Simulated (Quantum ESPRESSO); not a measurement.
# How volume moves the moments of FeAgO2

Aim: follow moments and order energies of FeAgO2 with volume.

Method: PBE with U = 4.5 eV on Fe d (ortho-atomic projectors); plane waves with GBRV 1.5 PBE potentials, no spin-orbit coupling, in Quantum ESPRESSO 7.5.

## 1. Set-up

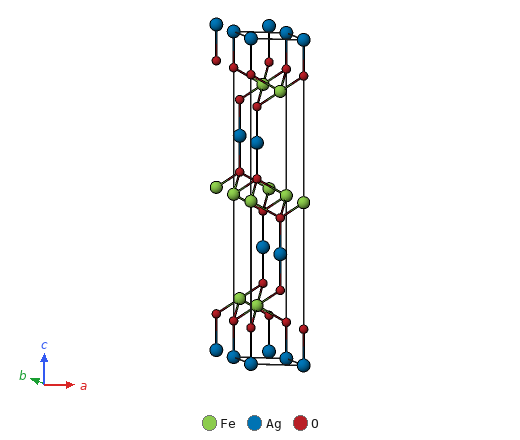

The cell as given, slightly off an axis (iron green, silver blue, oxygen red). 1×2×1 cells are drawn. This picture shows the conventional cell, with its axes. Some periodic images of atoms are drawn too.

The cell comes from the Crystallography Open Database.

## 2. Volume 0.92, ferro +

All lengths scale alike; the factor is that of the volume. Atoms keep their fractional places. Seeded atoms are those given a starting moment.

File pw.in:

```
&CONTROL
  calculation = 'scf'
  prefix = 'pwscf'
  outdir = './tmp'
  pseudo_dir = './pseudo'
  disk_io = 'nowf'
  tprnfor = .true.
  tstress = .true.
/
&SYSTEM
  ibrav = 0
  celldm(1) = 8
  nat = 4
  ntyp = 3
  ecutwfc = 40
  ecutrho = 280
  nbnd = 34
  occupations = 'smearing'
  smearing = 'fd'
  degauss = 0.00367493
  nspin = 2
  starting_magnetization(1) = 0.25
  starting_magnetization(2) = 0
  starting_magnetization(3) = 0
/
&ELECTRONS
  conv_thr = 8d-09
  electron_maxstep = 150
  mixing_beta = 0.3
/
ATOMIC_SPECIES
Fe     55.8450 fe_pbe_v1.5.uspp.F.UPF
Ag    107.8682 ag_pbe_v1.4.uspp.F.UPF
O      15.9990 o_pbe_v1.2.uspp.F.UPF
CELL_PARAMETERS alat
   0.3491026541841    0.2015545113574    1.4236272451991
  -0.3491026541841    0.2015545113574    1.4236272451991
   0.0000000000000   -0.4031090227383    1.4236272451991
ATOMIC_POSITIONS crystal
Fe      0.5000000000    0.5000000000    0.5000000000
Ag      0.0000000000    0.0000000000    0.0000000000
O       0.1112000000    0.1112000000    0.1112000000
O       0.8888000000    0.8888000000    0.8888000000
K_POINTS automatic
8 8 8 0 0 0
HUBBARD {ortho-atomic}
U Fe-3d 4.5000
```

Command:

```sh
OMP_NUM_THREADS=1 mpirun -n 4 pw.x -nk 4 -in pw.in > pw.out
```

What it wrote:

```text
Program PWSCF v.7.5 starts

     Message from routine setup:
     using ibrav=0 with symmetry is DISCOURAGED, use correct ibrav instead

     K-points division:     npool     =       4
     Subspace diagonalization in iterative solution of the eigenvalue problem:

     bravais-lattice index     =            0
     lattice parameter (alat)  =       8.0000  a.u.
     unit-cell volume          =     307.7253 (a.u.)^3
     number of atoms/cell      =            4
     number of atomic types    =            3
     number of electrons       =        47.00
     number of Kohn-Sham states=           34
     kinetic-energy cutoff     =      40.0000  Ry
     charge density cutoff     =     280.0000  Ry
     scf convergence threshold =      8.0E-09
     mixing beta               =       0.3000
     number of iterations used =            8  plain     mixing
     Exchange-correlation= SLA  PW   PBE  PBE
                           (   1   4   3   4   0   0   0)
     Hubbard projectors: ortho-atomic
     Hubbard parameters of DFT+U (Dudarev formulation) in eV:
     U(Fe-3d) =  4.5000

     Internal variables: lda_plus_u =T, lda_plus_u_kind = 0

     Internal variables: orbital_resolved =F, hub_pot_fix =F, apply_U = F

     celldm(1)=   8.000000  celldm(2)=   0.000000  celldm(3)=   0.000000
     celldm(4)=   0.000000  celldm(5)=   0.000000  celldm(6)=   0.000000

     crystal axes: (cart. coord. in units of alat)
               a(1) = (   0.349103   0.201555   1.423627 )
               a(2) = (  -0.349103   0.201555   1.423627 )
               a(3) = (   0.000000  -0.403109   1.423627 )

     reciprocal axes: (cart. coord. in units 2 pi/alat)
               b(1) = (  1.432243  0.826906  0.234144 )
               b(2) = ( -1.432243  0.826906  0.234144 )
               b(3) = (  0.000000 -1.653812  0.234144 )

     PseudoPot. # 1 for Fe read from file:
     fe_pbe_v1.5.uspp.F.UPF
     Pseudo is Ultrasoft + core correction, Zval = 16.0

     PseudoPot. # 2 for Ag read from file:
     ag_pbe_v1.4.uspp.F.UPF
     Pseudo is Ultrasoft + core correction, Zval = 19.0

     PseudoPot. # 3 for O  read from file:
     o_pbe_v1.2.uspp.F.UPF
     Pseudo is Ultrasoft + core correction, Zval =  6.0

     atomic species   valence    mass     pseudopotential
     Fe               16.00    55.84500     Fe( 1.00)
     Ag               19.00   107.86820     Ag( 1.00)
     O                 6.00    15.99900     O ( 1.00)

     Starting magnetic structure
     atomic species   magnetization
     Fe              0.250
     Ag              0.000
     O               0.000

     12 Sym. Ops., with inversion, found

   Cartesian axes

     site n.     atom                  positions (alat units)
         1        Fe     tau(   1) = (   0.0000000  -0.0000000   2.1354409  )
         2        Ag     tau(   2) = (   0.0000000   0.0000000   0.0000000  )
         3        O      tau(   3) = (   0.0000000  -0.0000000   0.4749220  )
         4        O      tau(   4) = (  -0.0000000  -0.0000000   3.7959597  )

     number of k points=    65  Fermi-Dirac smearing, width (Ry)=  0.0037
                       cart. coord. in units 2pi/alat
        k(    1) = (   0.0000000   0.0000000   0.0000000), wk =   0.0019531
        k(    2) = (   0.0000000  -0.2067265   0.0292680), wk =   0.0117188
        k(    3) = (   0.0000000  -0.4134531   0.0585359), wk =   0.0117188
        k(    4) = (   0.0000000  -0.6201796   0.0878039), wk =   0.0117188
        k(    5) = (   0.0000000   0.8269062  -0.1170718), wk =   0.0058594
        [... 60 further k-points ...]

     Dense  grid:    24361 G-vectors     FFT dimensions: (  64,  64,  64)

     Smooth grid:    10563 G-vectors     FFT dimensions: (  48,  48,  48)

     Check: negative core charge=   -0.000026
     Generating pointlists ...
     new r_m :   0.1929 (alat units)  1.5430 (a.u.) for type    1
     new r_m :   0.1959 (alat units)  1.5672 (a.u.) for type    2
     new r_m :   0.1929 (alat units)  1.5430 (a.u.) for type    3

     Initial potential from superposition of free atoms

     starting charge      45.4999, renormalised to      47.0000

     STARTING HUBBARD OCCUPATIONS:

     =================== HUBBARD OCCUPATIONS ===================
     ------------------------ ATOM    1 ------------------------
     Tr[ns(  1)] (up, down, total) =   5.00000  0.00000  5.00000
     Atomic magnetic moment for atom   1 =   5.00000
     [... lines left out ...]
     Number of occupied Hubbard levels =    5.0000

     Atomic wfc used for Hubbard projectors are orthogonalized

     Starting wfcs are   34 randomized atomic wfcs

     Self-consistent Calculation

     iteration #  1     ecut=    40.00 Ry     beta= 0.30
     Davidson diagonalization with overlap
     ethr =  1.00E-02,  avg # of iterations =  5.4

     =================== HUBBARD OCCUPATIONS ===================
     ------------------------ ATOM    1 ------------------------
     Tr[ns(  1)] (up, down, total) =   4.95704  4.59946  9.55650
     Atomic magnetic moment for atom   1 =   0.35758
     [... lines left out ...]
     Number of occupied Hubbard levels =    9.5565

     total energy              =    -594.66931575 Ry
     estimated scf accuracy    <      37.34891249 Ry

     total magnetization       =     0.33 Bohr mag/cell
     absolute magnetization    =     0.73 Bohr mag/cell

     iteration #  2     ecut=    40.00 Ry     beta= 0.30
     Davidson diagonalization with overlap
     ethr =  1.00E-02,  avg # of iterations =  3.8

     total energy              =    -606.48442727 Ry
     estimated scf accuracy    <      85.37377940 Ry

     total magnetization       =     0.13 Bohr mag/cell
     absolute magnetization    =     0.17 Bohr mag/cell

     [... further iterations left out ...]

     iteration # 33     ecut=    40.00 Ry     beta= 0.30
     Davidson diagonalization with overlap
     ethr =  2.15E-10,  avg # of iterations =  1.4

     total energy              =    -610.37206695 Ry
     estimated scf accuracy    <       0.00000001 Ry

     total magnetization       =     5.00 Bohr mag/cell
     absolute magnetization    =     5.00 Bohr mag/cell

     iteration # 34     ecut=    40.00 Ry     beta= 0.30
     Davidson diagonalization with overlap
     ethr =  2.48E-11,  avg # of iterations =  2.0

     Magnetic moment per site  (integrated on atomic sphere of radius R)
     atom   1 (R=0.193)  charge= 12.9794  magn=  3.9510
     atom   2 (R=0.196)  charge= 15.1222  magn=  0.0421
     atom   3 (R=0.193)  charge=  5.5265  magn=  0.2816
     atom   4 (R=0.193)  charge=  5.5265  magn=  0.2816

     End of self-consistent calculation

     =================== HUBBARD OCCUPATIONS ===================
     ------------------------ ATOM    1 ------------------------
     Tr[ns(  1)] (up, down, total) =   4.97727  0.72535  5.70262
     Atomic magnetic moment for atom   1 =   4.25191
     [... lines left out ...]
     Number of occupied Hubbard levels =    5.7026

     Number of k-points >= 100: set verbosity='high' to print the bands.

     the Fermi energy is    13.9537 ev

!    total energy              =    -610.37206697 Ry
     estimated scf accuracy    <          2.0E-09 Ry
     smearing contrib. (-TS)   =      -0.00000013 Ry
     internal energy E=F+TS    =    -610.37206684 Ry

     The total energy is F=E-TS. E is the sum of the following terms:
     one-electron contribution =    -300.16083745 Ry
     hartree contribution      =     174.09396236 Ry
     xc contribution           =     -73.05664515 Ry
     ewald contribution        =    -411.34721689 Ry
     Hubbard energy            =       0.09867029 Ry

     total magnetization       =     5.00 Bohr mag/cell
     absolute magnetization    =     5.00 Bohr mag/cell

     convergence has been achieved in  34 iterations

     Forces acting on atoms (cartesian axes, Ry/au):

     atom    1 type  1   force =     0.00000000    0.00000000    0.00000000
     atom    2 type  2   force =    -0.00000000    0.00000000    0.00000000
     atom    3 type  3   force =     0.00000000   -0.00000000   -0.01388374
     atom    4 type  3   force =     0.00000000    0.00000000    0.01388374

     Total force =     0.019635     Total SCF correction =     0.000020

     Computing stress (Cartesian axis) and pressure

          total   stress  (Ry/bohr**3)                   (kbar)     P=      238.42
   0.00143374   0.00000000  -0.00000000          210.91        0.00       -0.00
  -0.00000000   0.00143374   0.00000000           -0.00      210.91        0.00
   0.00000000   0.00000000   0.00199469            0.00        0.00      293.43

=------------------------------------------------------------------------------=
   JOB DONE.
=------------------------------------------------------------------------------=
```

The job ended after 4 min (4 MPI ranks of Arm Neoverse V1, shared host; peak memory 0.67 GiB).

Spin moment in the atom's sphere by atom:

| atom | spin moment in the atom's sphere (μB) |
| --- | --- |
| Fe1 | 3.95 |
| Ag2 | 0.04 |
| O3 | 0.28 |
| O4 | 0.28 |

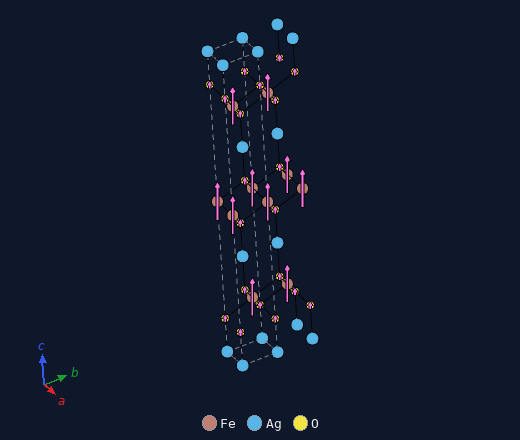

Spin moment in the atom's sphere as arrows, the longest 3.95 μB. Up and down stand for the sign. Arrows give size and sign along the axis of quantisation, drawn up and down the page. Each arrow also spans its atom, so small moments look longer than they are. 1×2×1 conventional cells are drawn. Some periodic images of atoms are drawn too.

This step gave:

| Quantity | Value |
| --- | --- |
| smearing term TS | 1.82e-6 eV |
| pressure | 23.84 GPa |
| net moment | 5 μB |
| integrated \|m\| | 5.002 μB |
| final state | ferromagnetic |

## 3. Volume 0.92, antiferro q=(1/2,1/2,1/2) +-

The wavevector q is in fractions of the reciprocal vectors of the crystal's primitive cell, as the cells of these inputs are built from it; moments change sign between cells as cos(2π q·R).

File pw.in:

```
&CONTROL
  calculation = 'scf'
  prefix = 'pwscf'
  outdir = './tmp'
  pseudo_dir = './pseudo'
  disk_io = 'nowf'
  tprnfor = .true.
  tstress = .true.
/
&SYSTEM
  ibrav = 0
  celldm(1) = 8
  nat = 8
  ntyp = 4
  ecutwfc = 40
  ecutrho = 280
  nbnd = 60
  occupations = 'smearing'
  smearing = 'fd'
  degauss = 0.00367493
  nspin = 2
  starting_magnetization(1) = 0.25
  starting_magnetization(2) = -0.25
  starting_magnetization(3) = 0
  starting_magnetization(4) = 0
/
&ELECTRONS
  conv_thr = 1.6d-08
  electron_maxstep = 150
  mixing_beta = 0.3
/
ATOMIC_SPECIES
Fe1    55.8450 fe_pbe_v1.5.uspp.F.UPF
Fe2    55.8450 fe_pbe_v1.5.uspp.F.UPF
Ag    107.8682 ag_pbe_v1.4.uspp.F.UPF
O      15.9990 o_pbe_v1.2.uspp.F.UPF
CELL_PARAMETERS alat
   0.6982053083683    0.4031090227147    2.8472544903959
   0.0000000000000    0.4031090227147    2.8472544903959
   0.3491026541841   -0.2015545113810    2.8472544903959
ATOMIC_POSITIONS crystal
Fe1     0.7500000000    0.5000000000    0.5000000000
Fe2     0.2500000000    0.5000000000    0.5000000000
Ag      0.0000000000    0.0000000000    0.0000000000
Ag      0.5000000000    0.0000000000    0.0000000000
O       0.9444000000    0.1112000000    0.1112000000
O       0.4444000000    0.1112000000    0.1112000000
O       0.5556000000    0.8888000000    0.8888000000
O       0.0556000000    0.8888000000    0.8888000000
K_POINTS automatic
4 8 8 0 0 0
HUBBARD {ortho-atomic}
U Fe1-3d 4.5000
U Fe2-3d 4.5000
```

What it wrote:

```text
     [... lines left out ...]
Program PWSCF v.7.5 starts
     [... lines left out ...]
     number of atoms/cell      =            8
     [... lines left out ...]
     number of electrons       =        94.00
     number of Kohn-Sham states=           60
     kinetic-energy cutoff     =      40.0000  Ry
     charge density cutoff     =     280.0000  Ry
     scf convergence threshold =      1.6E-08
     [... lines left out ...]
     12 Sym. Ops., with inversion, found ( 6 have fractional translation)
     [... lines left out ...]
     number of k points=    35  Fermi-Dirac smearing, width (Ry)=  0.0037
     [... lines left out ...]
     iteration # 13     ecut=    40.00 Ry     beta= 0.30
     [... lines left out ...]
[key lines of the parts left out:]
total energy              =   -1220.61560897 Ry
total magnetization       =     0.03 Bohr mag/cell
```

The job ended after 16 min (4 MPI ranks; peak memory 2.9 GiB).

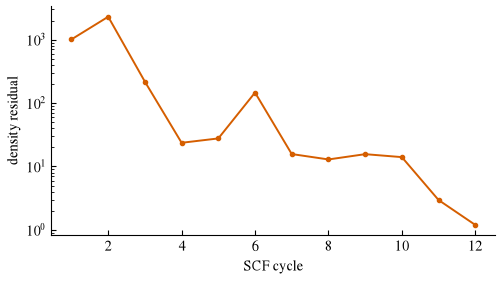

Residual by cycle in this run.

The run was cut off at its time limit.

After 12 cycles the residual stands at 1.2.

## 4. Volume 0.92, no spin polarisation

File pw.in:

```
&CONTROL
  calculation = 'scf'
  prefix = 'pwscf'
  outdir = './tmp'
  pseudo_dir = './pseudo'
  disk_io = 'nowf'
  tprnfor = .true.
  tstress = .true.
/
&SYSTEM
  ibrav = 0
  celldm(1) = 8
  nat = 4
  ntyp = 3
  ecutwfc = 40
  ecutrho = 280
  nbnd = 32
  occupations = 'smearing'
  smearing = 'fd'
  degauss = 0.00367493
/
&ELECTRONS
  conv_thr = 8d-09
  electron_maxstep = 150
  mixing_beta = 0.3
/
ATOMIC_SPECIES
Fe     55.8450 fe_pbe_v1.5.uspp.F.UPF
Ag    107.8682 ag_pbe_v1.4.uspp.F.UPF
O      15.9990 o_pbe_v1.2.uspp.F.UPF
CELL_PARAMETERS alat
   0.3491026541841    0.2015545113574    1.4236272451991
  -0.3491026541841    0.2015545113574    1.4236272451991
   0.0000000000000   -0.4031090227383    1.4236272451991
ATOMIC_POSITIONS crystal
Fe      0.5000000000    0.5000000000    0.5000000000
Ag      0.0000000000    0.0000000000    0.0000000000
O       0.1112000000    0.1112000000    0.1112000000
O       0.8888000000    0.8888000000    0.8888000000
K_POINTS automatic
8 8 8 0 0 0
HUBBARD {ortho-atomic}
U Fe-3d 4.5000
```

What it wrote:

```text
     [... lines left out ...]
Program PWSCF v.7.5 starts
     [... lines left out ...]
     number of atoms/cell      =            4
     [... lines left out ...]
     number of electrons       =        47.00
     number of Kohn-Sham states=           32
     kinetic-energy cutoff     =      40.0000  Ry
     charge density cutoff     =     280.0000  Ry
     scf convergence threshold =      8.0E-09
     [... lines left out ...]
     12 Sym. Ops., with inversion, found
     [... lines left out ...]
     number of k points=    65  Fermi-Dirac smearing, width (Ry)=  0.0037
     [... lines left out ...]
     iteration # 21     ecut=    40.00 Ry     beta= 0.30
     [... lines left out ...]
     Tr[ns(  1)] =   6.25224
     [... lines left out ...]
     the Fermi energy is    12.2497 ev
!    total energy              =    -610.23353014 Ry
     estimated scf accuracy    <          1.7E-10 Ry
     smearing contrib. (-TS)   =      -0.00280676 Ry
     [... lines left out ...]
     convergence has been achieved in  21 iterations
     [... lines left out ...]
     Total force =     0.057125     Total SCF correction =     0.000002
     [... lines left out ...]
          total   stress  (Ry/bohr**3)                   (kbar)     P=        2.29
     [... lines left out ...]
```

Run time: 77 s. Hardware: 4 MPI ranks; peak memory 0.39 GiB.

Numbers from this step:

* smearing term TS: 0.03819 eV
* pressure: 0.2295 GPa
* final state: non-magnetic (no spin polarisation)

## 5. Volume 1.04, no spin polarisation

Edit pw.in of step 4 so:

```diff
@@ -31,5 +31,5 @@
 CELL_PARAMETERS alat
-   0.3491026541841    0.2015545113574    1.4236272451991
-  -0.3491026541841    0.2015545113574    1.4236272451991
-   0.0000000000000   -0.4031090227383    1.4236272451991
+   0.3636651249217    0.2099621577579    1.4830124427970
+  -0.3636651249217    0.2099621577579    1.4830124427970
+   0.0000000000000   -0.4199243155394    1.4830124427970
 ATOMIC_POSITIONS crystal
```

What it wrote:

```text
     [... lines left out ...]
Program PWSCF v.7.5 starts
     [... lines left out ...]
     number of atoms/cell      =            4
     [... lines left out ...]
     number of electrons       =        47.00
     number of Kohn-Sham states=           32
     kinetic-energy cutoff     =      40.0000  Ry
     charge density cutoff     =     280.0000  Ry
     scf convergence threshold =      8.0E-09
     [... lines left out ...]
     12 Sym. Ops., with inversion, found
     [... lines left out ...]
     number of k points=    65  Fermi-Dirac smearing, width (Ry)=  0.0037
     [... lines left out ...]
     iteration #  9     ecut=    40.00 Ry     beta= 0.30
     [... lines left out ...]
[key lines of the parts left out:]
total energy              =    -610.17486130 Ry
```

The job ended after 44 s (4 MPI ranks; peak memory 0.52 GiB).

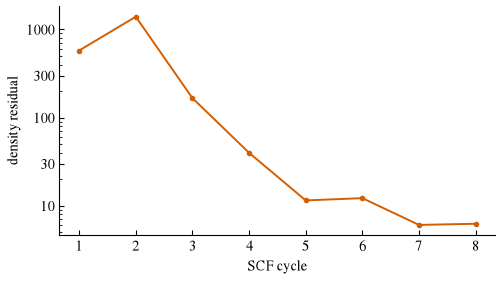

Residual by cycle in this run.

The run was cut off at its time limit.

After 8 cycles the residual stands at 6.3.

## 6. Trends

The runs not shown differ from these in the moved quantity alone.

Final states:

```csv
volume,ferro +,"antiferro q=(1/2,1/2,1/2) +-",no spin polarisation
0.92,ferromagnetic,-,non-magnetic
0.96,ferromagnetic,-,non-magnetic
1,ferromagnetic,-,-
1.04,-,-,-
1.08,-,-,-
```

Largest site moment against volume:

| volume (factor) | largest site moment (μB) |
| --- | --- |
| 0.9200 | 3.95 |
| 0.9600 | 3.98 |
| 1.0000 | 4.00 |
| 1.0400 | - |
| 1.0800 | - |

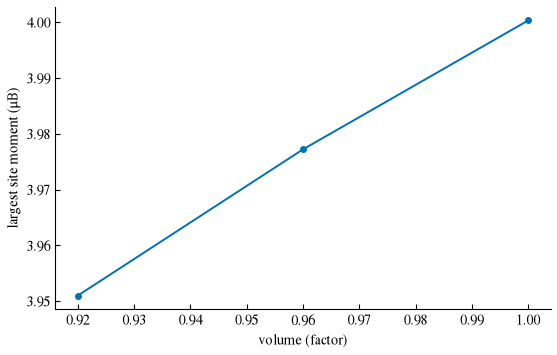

Largest site moment against volume.

Table of energy less that of the parallel start by volume:

```csv
volume (factor),energy less that of the parallel start (meV a seeded atom)
0.9200,1885
0.9600,2158
1.0000,-
1.0400,-
1.0800,-
```

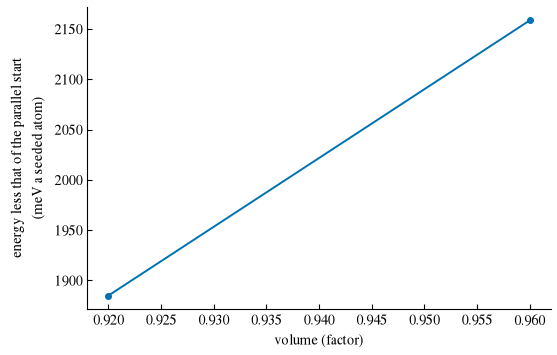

Energy less that of the parallel start, plotted against volume.

The energy over the lowest by volume; values in meV an atom:

```csv
volume (factor),ferro +,no spin polarisation
0.9200,95.4,567
0.9600,34.4,574
1.0000,0,-
1.0400,-,-
1.0800,-,-
```

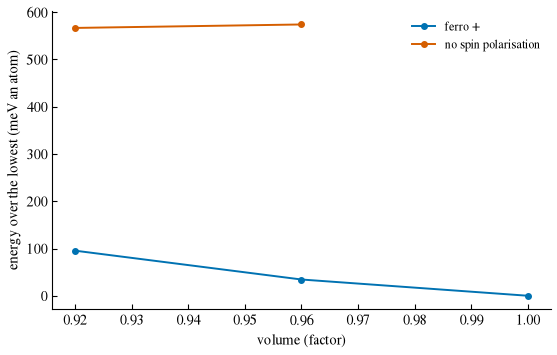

Energy over the lowest, plotted against volume.

## 7. Outcome

| Property | Result |
| --- | --- |
| moment, parallel start | 3.95 to 4.00 μB |
| states met from these starts | ferromagnetic |

The moment of the parallel start goes from 3.95 μB at 0.92 to 4.00 μB at 1. The net moment of the cell goes from 5 to 5 μB. The radius of the spheres follows the nearest distance, so part of the change of the site moments is the spheres'. No run of the start antiferro q=(1/2,1/2,1/2) +- finished, so no opposed order was had. Dashes mark runs that did not finish or were not started for lack of time.

[Logs and program files are shortened in this print: banners, set-up blocks, solver, clock and traceback lines can be left out without a mark of their own.]

[Logs are printed without paths, hosts, clocks, repeated set-up lines and the standing remarks that a program may print on its own settings, such as how far it seeks lower states.]

[Hosts, paths, dates, database ids (printed as entryN), source tags and the programs' standing remarks are cut or masked in the printed files.]

[Where a cell is said to come from a database of computed structures, the database is the Materials Project.]
